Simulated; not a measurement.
# GaS: simulated valence spectra at two photon energies

GaS, hexagonal, space group P6₃/mmc (No. 194), with a = 3.585 Å and c = 15.500 Å. A PBEsol calculation by the program (a plane-wave cutoff of 420 eV and 12 × 12 × 2 k-points); the density of states was taken on 12 × 12 × 4 k-points. Each shell's density of states is weighted with its atomic cross section and its angular factor (linearly polarised light, analyser at 10°) and broadened (Gaussian of 0.2 eV, Lorentzian of 0.2 eV).

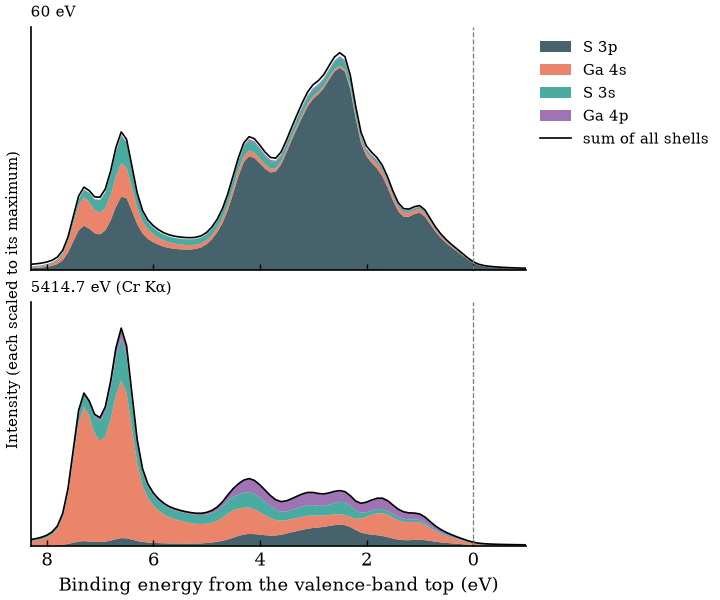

At 60 eV the plotted intensity is mostly S 3p (81 %). At 5414.7 eV the plotted intensity is a mix of Ga 4s (59 %), S 3s (17 %) and S 3p (13 %). The share of Ga 4s grows the most on going to the higher photon energy. Between 60 and 5414.7 eV the cross section per electron falls by a factor of 52000 for S 3p and of 1500 for Ga 4s. Other strong lines lie outside the plot: S 3s at 12.4 eV and Ga 3d at 14.7 eV. Measured levels of such inner shells lie deeper.

Measured spectra hold satellites and a background too, and their peaks are shifted by self-energy effects.

Run time: 14 s on 4 threads of Arm Neoverse V1, shared host (SCF and DOS, PBEsol, GaS, 8 atoms, k-mesh 12×12×2, cutoff 420 eV, dense mesh 12×12×4).
